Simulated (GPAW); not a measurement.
Consider InSe (R3m).

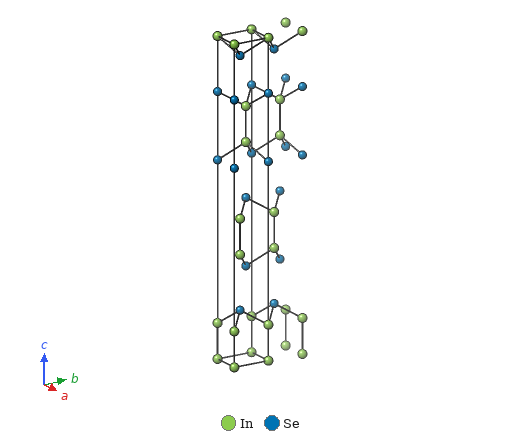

The structure (indium green, selenium blue). Bonds to atoms that aren't drawn are left out. 1×2×1 conventional cells are drawn. Some periodic images of atoms are drawn too.

```cif
data_structure
_symmetry_space_group_name_H-M 'P 1'
_symmetry_Int_Tables_number 1
_cell_length_a 8.7503
_cell_length_b 8.7503
_cell_length_c 8.7503
_cell_angle_alpha 26.425
_cell_angle_beta 26.425
_cell_angle_gamma 26.425
_cell_volume 116.95
loop_
_atom_site_label
_atom_site_type_symbol
_atom_site_fract_x
_atom_site_fract_y
_atom_site_fract_z
_atom_site_occupancy
In1 In 0.88860 0.88860 0.88860 1
In2 In 0.00000 0.00000 0.00000 1
Se3 Se 0.17190 0.17190 0.17190 1
Se4 Se 0.38350 0.38350 0.38350 1
```

Absorber: atom 1, with 3 Se at 2.63 Å (pyramidal, site symmetry 3m). Method: GPAW, LDA, full core hole (charged cell), 12-atom cell with 6.9 Å between holes, 2×2×2 k points, dipole transitions, Gaussian full width 7.91 eV.

The database entry behind the starting cell differs from later determinations by our own check (c about 1.5 % long), so it need not match the best structure at ambient conditions.

Predict the near-edge structure at the In K edge.

Main maxima up to 30 eV above the zero (height): 4.8 eV (1.28). A K edge sees empty p states on the absorber. 

The In K spectrum (energy from the lowest empty level; intensity scaled to a mean of 1 over the first 20 eV; polarised curves are means over the symmetry-equivalent atoms):

```csv
E (eV),isotropic,ε ⊥ c,ε ∥ c
-2.0,0.33,0.37,0.25
-0.5,0.58,0.64,0.46
1.0,0.87,0.94,0.73
2.5,1.12,1.19,0.99
4.0,1.26,1.30,1.18
5.5,1.27,1.27,1.26
7.0,1.19,1.17,1.23
8.5,1.08,1.05,1.14
10.0,1.00,0.98,1.04
11.5,0.95,0.94,0.96
13.0,0.91,0.92,0.90
14.5,0.88,0.89,0.86
16.0,0.85,0.86,0.84
17.5,0.84,0.85,0.82
19.0,0.83,0.84,0.81
20.5,0.82,0.84,0.80
22.0,0.81,0.82,0.80
23.5,0.80,0.79,0.81
25.0,0.80,0.79,0.82
26.5,0.82,0.82,0.84
28.0,0.86,0.86,0.86
29.5,0.88,0.89,0.87
31.0,0.89,0.90,0.88
```

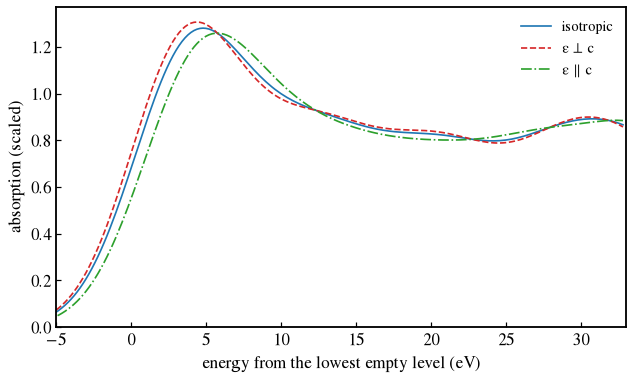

The In K edge.

The script folds with a Gaussian, whereas the core hole's own line is a Lorentzian, so the onset is too steep and the first peak too high. The crystal has 2 inequivalent In sites and not all are shown here, while a measurement adds them all. The structure is a published determination, not relaxed.

What the underlying runs cost (GPAW, LDA, InSe, cutoff 430 eV), all on 4 MPI ranks of Arm Neoverse V2, shared host:

| run | atoms | k-mesh | spectrum's k-mesh | empty bands | core hole | wall time |
| --- | --- | --- | --- | --- | --- | --- |
| SCF | 4 | 7×7×7 | – | – | – | 96 s |
| core-level spectrum | 12 | 2×2×2 | 2×2×2 | 211 | FCH | 2.6 min |

[Banner, clock and machine lines of the logs are left out without a mark of their own.]

[Logs are printed without paths, hosts, clocks, repeated set-up lines and the standing remarks that a program may print on its own settings, such as how far it seeks lower states.]

[Hosts, paths, dates, database ids (printed as entryN), source tags and the programs' standing remarks are cut or masked in the printed files.]

[Lists of maxima count a maximum above −3 eV only where it reaches 4 % of the highest in the window and stands out from its surroundings by 2 % of it (1.5 % where it reaches 55 %); shoulders and weaker maxima are passed over, and of the rest the first, up to two pre-edge ones and the few strongest are named.]
